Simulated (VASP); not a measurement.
# In2O3: what each functional gives, and what it costs, part 2 of 2

How far up the ladder of functionals must one climb to get the gap of In2O3 right? LASPH is on for some levels and off for others; the table marks which. The start is a cell from a database of measured crystal structures.

VASP 6.6.1, plane waves and PAW; the level of theory is named at each step.

So far, least gap on mesh and path (eV): step 2 (bands, level LDA, k 3×3×3) 1.20; step 3 (bands, level r2SCAN, k 3×3×3) 1.89; step 4 (bands, level TB-mBJ, k 3×3×3) 3.27; step 5 (bands, level BLYP, k 3×3×3) 1.39; step 6 (bands, level SCAN, k 3×3×3) 1.79.

### Step 7. Starting orbitals for the hybrid

This step: LDA; plane waves and PAW (In_d, O) (VASP 6.6.1).

A hybrid converges badly from random orbitals, so a cheap semilocal run writes a WAVECAR on the same mesh first.

Contents of INCAR:

```
SYSTEM = In2O3
PREC = Accurate
ENCUT = 520
EDIFF = 1E-05
NELM = 100
ISMEAR = 0
SIGMA = 0.02
LREAL = .FALSE.
ALGO = Normal
GGA = CA
NBANDS = 54
LORBIT = 11
LWAVE = .TRUE.
LCHARG = .FALSE.
KPAR = 2
NCORE = 4
```

Contents of POSCAR:

```
In2O3
1.0
    2.7435000000      1.5839604635      4.8366666667
   -2.7435000000      1.5839604635      4.8366666667
    0.0000000000     -3.1679209270      4.8366666667
In O
4 6
Direct
    0.3573100000      0.3573100000      0.3573100000
    0.1426900000      0.1426900000      0.1426900000
    0.6426900000      0.6426900000      0.6426900000
    0.8573100000      0.8573100000      0.8573100000
    0.5480000000      0.9520000000      0.2500000000
    0.2500000000      0.5480000000      0.9520000000
    0.9520000000      0.2500000000      0.5480000000
    0.4520000000      0.0480000000      0.7500000000
    0.7500000000      0.4520000000      0.0480000000
    0.0480000000      0.7500000000      0.4520000000
```

Contents of KPOINTS:

```
Automatic mesh
0
Gamma
3 3 3
0 0 0
```

PAW data sets: In_d and O (PBE family, release 64).

Started as:

```
$ mpirun -np 8 vasp_std
```

Elapsed: 11 s, on 8 MPI ranks of AMD EPYC 7R43, shared host; peak memory 1.2 GiB; 70 s of CPU time.

The gap is read on the k-mesh alone, so it is an upper bound where the band edges lie off the mesh.

A gap read on the k-mesh alone can miss the band edges.

This step gave:

```
SCF cycles                     : 13
bands                          : 54
free energy (TOTEN)            : -63.8894 eV
Fermi energy                   : 5.344 eV
pressure                       : -2.365 GPa
valence top at k               : 0.3333, 0, 0
gap on the k-mesh              : 1.199 eV
least direct gap on the k-mesh : 1.244 eV
```

Force by atom:

| atom | x (eV/Å) | y (eV/Å) | z (eV/Å) | size |
| --- | --- | --- | --- | --- |
| In1 | 0.000 | 0.000 | -0.101 | 0.101 |
| In2 | 0.000 | 0.000 | 0.101 | 0.101 |
| In3 | 0.000 | 0.000 | 0.101 | 0.101 |
| In4 | 0.000 | 0.000 | -0.101 | 0.101 |
| O5 | -0.176 | 0.000 | 0.000 | 0.176 |
| O6 | 0.088 | -0.152 | 0.000 | 0.176 |
| O7 | 0.088 | 0.152 | 0.000 | 0.176 |
| O8 | 0.176 | 0.000 | 0.000 | 0.176 |
| O9 | -0.088 | 0.152 | 0.000 | 0.176 |
| O10 | -0.088 | -0.152 | 0.000 | 0.176 |

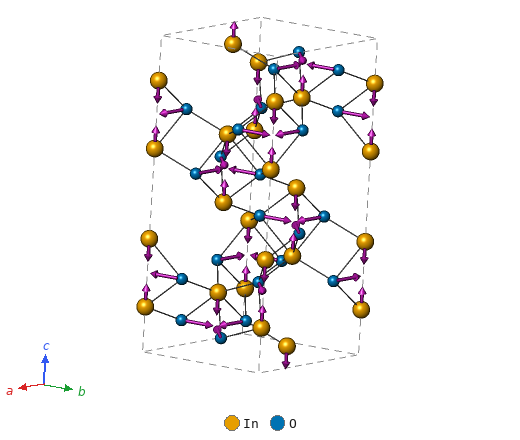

Force as arrows, the longest 0.176 eV/Å. Some periodic images of atoms are drawn too.

### Step 8. Bands with HSE06, k 3×3×3

This step: HSE06; plane waves and PAW (In_d, O) (VASP 6.6.1).

HSE06 mixes in a quarter of exact exchange at short range, at far higher cost; in semiconductors this cures much of the gap error, while metals seldom gain.

Contents of INCAR:

```
SYSTEM = In2O3
PREC = Accurate
ENCUT = 520
EDIFF = 1E-06
NELM = 100
ISMEAR = 0
SIGMA = 0.02
LREAL = .FALSE.
ALGO = Normal
LHFCALC = .TRUE.
AEXX = 0.25
GGA = PE
HFSCREEN = 0.2
LASPH = .TRUE.
NBANDS = 54
PRECFOCK = Fast
LORBIT = 11
LWAVE = .FALSE.
LCHARG = .FALSE.
KPAR = 2
```

POSCAR is that of step 7.

KPOINTS is that of step 7.

Contents of KPOINTS_OPT:

```
Line mode
6
Line-mode
Reciprocal
  0.00000000   0.00000000   0.00000000 GAMMA
  0.50000000   0.00000000   0.00000000 L

  0.50000000   0.00000000   0.00000000 L
  0.50000000   0.23816651  -0.23816651 B1

  0.76183349   0.50000000   0.23816651 B
  0.50000000   0.50000000   0.50000000 Z

  0.50000000   0.50000000   0.50000000 Z
  0.00000000   0.00000000   0.00000000 GAMMA

  0.00000000   0.00000000   0.00000000 GAMMA
  0.36908326   0.00000000  -0.36908326 X

  0.63091674   0.36908326   0.00000000 Q
  0.50000000   0.50000000   0.00000000 F

  0.50000000   0.50000000   0.00000000 F
  0.63091674   0.63091674   0.23816651 P1

  0.63091674   0.63091674   0.23816651 P1
  0.50000000   0.50000000   0.50000000 Z

  0.50000000   0.00000000   0.00000000 L
  0.76183349   0.36908326   0.36908326 P
```

The run starts from files that an earlier step left in the folder.

Started as:

```
$ mpirun -np 8 vasp_std
```

Run time: 65 min. Hardware: 8 MPI ranks; peak memory 2.6 GiB.

The k-mesh is coarse for exact exchange; levels may shift by about 0.1 eV on a finer one.

The electronic bands at the labelled points (eV, zero at the valence-band top; v1 is the highest filled band, c1 the lowest empty one):

| point | v4 | v3 | v2 | v1 | c1 | c2 | c3 | c4 |
| --- | --- | --- | --- | --- | --- | --- | --- | --- |
| Γ | -0.27 | -0.27 | 0.00 | 0.00 | 2.84 | 7.34 | 8.22 | 9.31 |
| L | -0.74 | -0.74 | -0.07 | -0.07 | 6.72 | 6.72 | 7.76 | 7.76 |
| B1 | -0.36 | -0.36 | -0.15 | -0.15 | 7.42 | 7.42 | 7.77 | 7.77 |
| jump to B | -0.36 | -0.36 | -0.15 | -0.15 | 7.42 | 7.42 | 7.77 | 7.77 |
| Z | -0.18 | -0.18 | -0.18 | -0.18 | 6.09 | 6.09 | 9.26 | 9.26 |
| Γ | -0.27 | -0.27 | 0.00 | 0.00 | 2.84 | 7.34 | 8.22 | 9.31 |
| X | -0.50 | -0.26 | -0.19 | -0.06 | 7.11 | 7.34 | 7.58 | 8.17 |
| jump to Q | -0.50 | -0.26 | -0.19 | -0.06 | 7.11 | 7.34 | 7.58 | 8.17 |
| F | -0.60 | -0.30 | -0.06 | -0.04 | 7.00 | 7.33 | 8.46 | 8.50 |
| P1 | -0.43 | -0.37 | -0.32 | -0.09 | 7.30 | 7.45 | 7.60 | 8.59 |
| Z | -0.18 | -0.18 | -0.18 | -0.18 | 6.09 | 6.09 | 9.26 | 9.26 |
| jump to L | -0.74 | -0.74 | -0.07 | -0.07 | 6.72 | 6.72 | 7.76 | 7.76 |
| P | -0.43 | -0.37 | -0.32 | -0.09 | 7.30 | 7.45 | 7.60 | 8.59 |

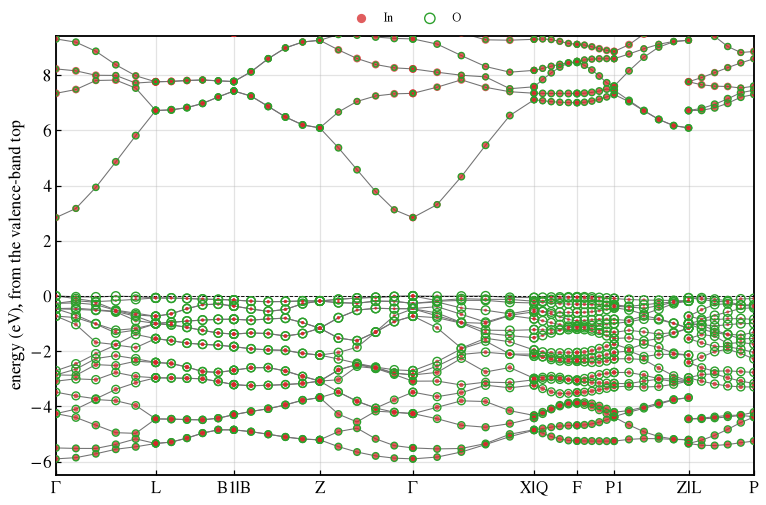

Electronic bands along the path; dots are coloured as in the legend, and their area grows with the weight.

The gap is 2.84 eV, direct at Γ. Against LDA that is +1.64 eV; this run took 30 times the core time, on fewer points of the path.

### Step 9. Bands with LDA + SOC

This step: LDA, spin-orbit coupling; plane waves and PAW (In_d, O) (VASP 6.6.1).

Spin-orbit coupling needs spinors and the noncollinear program, where each band holds one electron.

Contents of INCAR:

```
SYSTEM = In2O3
PREC = Accurate
ENCUT = 520
EDIFF = 1E-06
NELM = 100
ISMEAR = 0
SIGMA = 0.02
LREAL = .FALSE.
ALGO = Normal
GGA = CA
LNONCOLLINEAR = .TRUE.
MAGMOM = 0 0 0 0 0 0 0 0 0 0 0 0 0 0 0 0 0 0 0 0 0 0 0 0 0 0 0 0 0 0
NBANDS = 108
GGA_COMPAT = .FALSE.
LASPH = .TRUE.
LSORBIT = .TRUE.
LORBIT = 11
LWAVE = .FALSE.
LCHARG = .FALSE.
KPAR = 8
```

POSCAR is that of step 8.

Contents of KPOINTS:

```
Automatic mesh
0
Gamma
4 4 4
0 0 0
```

Edit KPOINTS_OPT of step 8 so:

```diff
@@ -1,3 +1,3 @@
 Line mode
-6
+12
 Line-mode
```

Started as:

```
$ mpirun -np 8 vasp_ncl
```

Run time: 11 min. Hardware: 8 MPI ranks; peak memory 6.7 GiB.

LASPH is switched on together with spin-orbit coupling, so the change from the scalar run holds both. At this level the cell is under a tension of 2.3 GPa, so at these settings it is away from equilibrium.

Electronic bands along the path, in eV, zero at the valence-band top; v1 is the highest filled band, c1 the lowest empty one:

| point | v4 | v3 | v2 | v1 | c1 | c2 | c3 | c4 |
| --- | --- | --- | --- | --- | --- | --- | --- | --- |
| Γ | -0.05 | -0.05 | -0.04 | -0.04 | 1.20 | 1.20 | 5.40 | 5.40 |
| L | -0.07 | -0.07 | -0.07 | -0.07 | 4.87 | 4.87 | 4.87 | 4.87 |
| B1 | -0.16 | -0.16 | -0.16 | -0.16 | 5.47 | 5.47 | 5.48 | 5.48 |
| jump to B | -0.16 | -0.16 | -0.16 | -0.16 | 5.47 | 5.47 | 5.48 | 5.48 |
| Z | -0.20 | -0.20 | -0.20 | -0.20 | 4.32 | 4.32 | 4.32 | 4.32 |
| Γ | -0.05 | -0.05 | -0.04 | -0.04 | 1.20 | 1.20 | 5.40 | 5.40 |
| X | -0.22 | -0.22 | -0.07 | -0.07 | 5.19 | 5.19 | 5.41 | 5.41 |
| jump to Q | -0.22 | -0.22 | -0.07 | -0.07 | 5.19 | 5.19 | 5.41 | 5.41 |
| F | -0.09 | -0.09 | -0.04 | -0.04 | 5.10 | 5.10 | 5.41 | 5.41 |
| P1 | -0.32 | -0.32 | -0.11 | -0.11 | 5.36 | 5.36 | 5.53 | 5.53 |
| Z | -0.20 | -0.20 | -0.20 | -0.20 | 4.32 | 4.32 | 4.32 | 4.32 |
| jump to L | -0.07 | -0.07 | -0.07 | -0.07 | 4.87 | 4.87 | 4.87 | 4.87 |
| P | -0.32 | -0.32 | -0.11 | -0.11 | 5.36 | 5.36 | 5.53 | 5.53 |

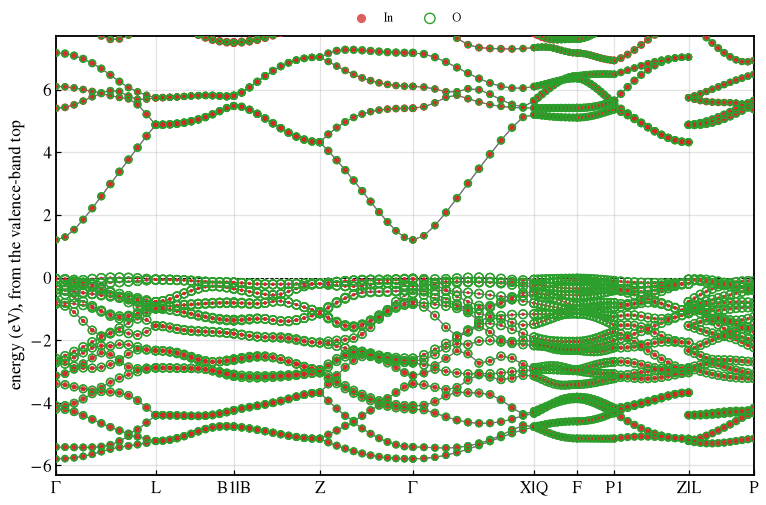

Electronic bands along the path; dots are coloured as in the legend, and their area grows with the weight.

The gap is 1.20 eV, indirect. That is the gap of LDA again, on another mesh; this run took 5.2 times the core time. The gap lies -1.88 eV from the measured 3.08 eV.

### Step 10. Bands with TB-mBJ + SOC

This step: TB-mBJ, spin-orbit coupling; plane waves and PAW (In_d, O) (VASP 6.6.1).

Edit INCAR of step 9 so:

```diff
@@ -4,3 +4,3 @@
 EDIFF = 1E-06
-NELM = 100
+NELM = 150
 ISMEAR = 0
@@ -9,3 +9,4 @@
 ALGO = Normal
-GGA = CA
+METAGGA = MBJ
+LASPH = .TRUE.
 LNONCOLLINEAR = .TRUE.
@@ -14,3 +15,2 @@
 GGA_COMPAT = .FALSE.
-LASPH = .TRUE.
 LSORBIT = .TRUE.
```

POSCAR is that of step 9.

KPOINTS is that of step 9.

KPOINTS_OPT is that of step 9.

Started as:

```
$ mpirun -np 8 vasp_ncl
```

It took 33 min on 8 MPI ranks; peak memory 8.7 GiB.

The electronic bands at the labelled points (eV, zero at the valence-band top; v1 is the highest filled band, c1 the lowest empty one):

| point | v4 | v3 | v2 | v1 | c1 | c2 | c3 | c4 |
| --- | --- | --- | --- | --- | --- | --- | --- | --- |
| Γ | -0.02 | -0.02 | 0.00 | 0.00 | 3.25 | 3.25 | 7.69 | 7.69 |
| L | -0.07 | -0.07 | -0.07 | -0.07 | 6.67 | 6.67 | 6.67 | 6.67 |
| B1 | -0.13 | -0.13 | -0.13 | -0.13 | 7.40 | 7.40 | 7.41 | 7.41 |
| jump to B | -0.13 | -0.13 | -0.13 | -0.13 | 7.40 | 7.40 | 7.41 | 7.41 |
| Z | -0.17 | -0.17 | -0.17 | -0.17 | 6.15 | 6.15 | 6.15 | 6.15 |
| Γ | -0.02 | -0.02 | 0.00 | 0.00 | 3.25 | 3.25 | 7.69 | 7.69 |
| X | -0.16 | -0.16 | -0.06 | -0.06 | 7.10 | 7.10 | 7.38 | 7.38 |
| jump to Q | -0.16 | -0.16 | -0.06 | -0.06 | 7.10 | 7.10 | 7.38 | 7.38 |
| F | -0.06 | -0.06 | -0.03 | -0.03 | 6.94 | 6.94 | 7.29 | 7.29 |
| P1 | -0.28 | -0.28 | -0.07 | -0.07 | 7.24 | 7.24 | 7.40 | 7.40 |
| Z | -0.17 | -0.17 | -0.17 | -0.17 | 6.15 | 6.15 | 6.15 | 6.15 |
| jump to L | -0.07 | -0.07 | -0.07 | -0.07 | 6.67 | 6.67 | 6.67 | 6.67 |
| P | -0.28 | -0.28 | -0.07 | -0.07 | 7.24 | 7.24 | 7.40 | 7.40 |

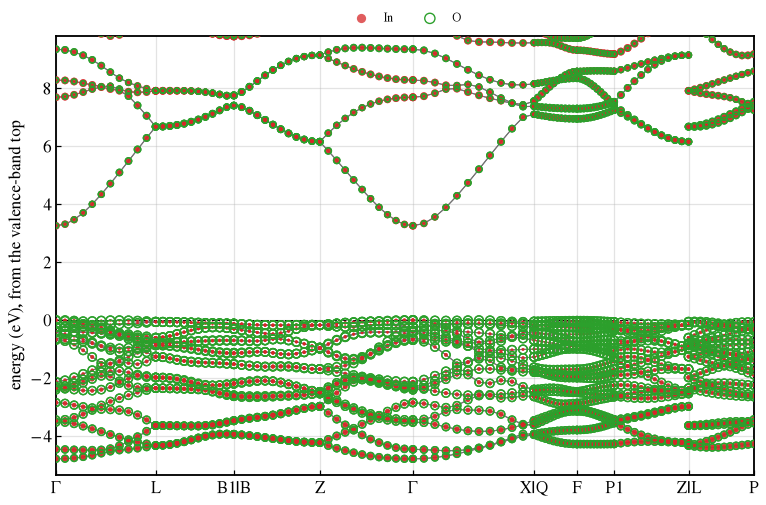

Electronic bands along the path; dots are coloured as in the legend, and their area grows with the weight.

The gap is 3.25 eV, direct at Γ. Against TB-mBJ that is -0.01 eV, on another mesh; this run took 7.7 times the core time. The gap lies +0.17 eV from the measured 3.08 eV.

### Step 11. The ladder as a table

This step: ladder of functionals on one cell; plane waves and PAW (VASP 6.6.1).

This step runs nothing: it gathers the runs above.

A gap of 0 means none; cost is the wall time of each run, as given at its step, times its ranks, without the set-up around it; LASPH differs between rows, which moves results and costs too. Results by level, by row:

| level | gap (eV) | least direct gap (eV) | pressure (GPa) | cost (core minutes) | LASPH |
| --- | --- | --- | --- | --- | --- |
| LDA | 1.198 | 1.244 | -2.36 | 17.3 | off |
| r2SCAN | 1.891 | 1.922 | 3.13 | 60.8 | on |
| TB-mBJ | 3.267 | 3.267 | - | 34.3 | on |
| BLYP | 1.394 | 1.431 | 14.52 | 21.5 | off |
| SCAN | 1.788 | 1.822 | 1.82 | 66.7 | on |
| HSE06 | 2.839 | 2.839 | - | 516 | on |
| LDA + SOC | 1.2 | 1.236 | -2.35 | 90 | on |
| TB-mBJ + SOC | 3.252 | 3.252 | - | 264 | on |

### Step 12. Results

```json
{
  "gap, LDA": "1.20 eV",
  "gap, r2SCAN": "1.89 eV",
  "gap, TB-mBJ": "3.27 eV",
  "gap, BLYP": "1.39 eV",
  "gap, SCAN": "1.79 eV",
  "gap, HSE06": "2.84 eV",
  "gap, LDA + SOC": "1.20 eV",
  "gap, TB-mBJ + SOC": "3.25 eV"
}
```

In words: For In2O3, without spin-orbit coupling, the functional decides between a gap of 1.20 eV (LDA) and 3.27 eV (TB-mBJ), while across these levels the cost spans a factor of 30. The cheapest level with spin-orbit coupling whose gap lies within 0.22 eV of experiment (a bound picked here) is TB-mBJ + SOC, at 264 core minutes. In most such crystals zero-point and thermal motion narrow the gap, so the static value to match lies above the measured one, and levels a little over it fare better than the table shows. HSE06 moves the gap by +1.64 eV from LDA, at about 30 times the core time, though on fewer points of the path. Spin-orbit coupling changes the LDA gap by +0.00 eV (the two runs use different meshes). Adding the spin-orbit shift of LDA (+0.00 eV) to levels run without it gives estimates of 2.84 eV for HSE06; the shift need not carry over unchanged. TB-mBJ lands +0.43 eV from HSE06 at 6.6 % of its cost. The levels disagree on whether the gap is direct: it is with TB-mBJ, HSE06 and TB-mBJ + SOC. All levels use one geometry, and one mesh but for spin-orbit runs, kept coarse to afford the hybrids, so no gap here is fully converged. Costs come from a shared host, and the hybrids use PRECFOCK = Fast. These are single-particle gaps of a static lattice, without excitons or temperature. LASPH is on for some levels and off for others, so differences between them are not the functional's alone. The spin-orbit shifts include the switch to LASPH.

Comparison with the measured values:

```
                 quantity  measured  LDA + spin-orbit  TB-mBJ + spin-orbit  HSE06 plus the spin-orbit shift of LDA
band gap (least gap) (eV)      3.08   1.20 (-1.88 eV)      3.25 (+0.17 eV)                         2.84 (-0.24 eV)
```

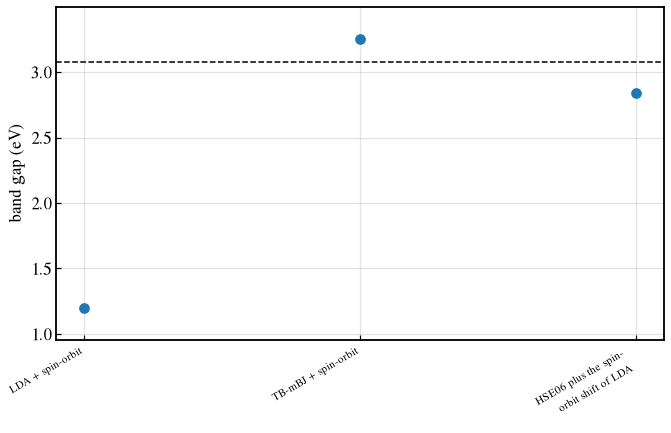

The band gap by level; the dashed line is the measured value.

Measured values from pmc:11650617 (2024).

Verdict: For the band gap, of the levels listed nearest comes TB-mBJ + spin-orbit (+0.17 eV, good agreement) and farthest LDA + spin-orbit (-1.88 eV, a clear miss). An optical gap can lie under the band gap by the exciton's binding. Zero-point and thermal motion shift the measured gap. No cell relaxation is part of this session.

[Lines on the potential files, build, host, timing and source positions are cut from VASP's logs without a mark.]

[Logs are printed without paths, hosts, clocks, repeated set-up lines and the standing remarks that a program may print on its own settings, such as how far it seeks lower states.]

[Hosts, paths, dates, database ids (printed as entryN), source tags and the programs' standing remarks are cut or masked in the printed files.]

[A measured line is paired with the nearest computed mode of its activity, which favours agreement.]

[In band tables of VASP the shares of atoms and orbitals are scaled to a sum of 1 inside the atoms' spheres.]
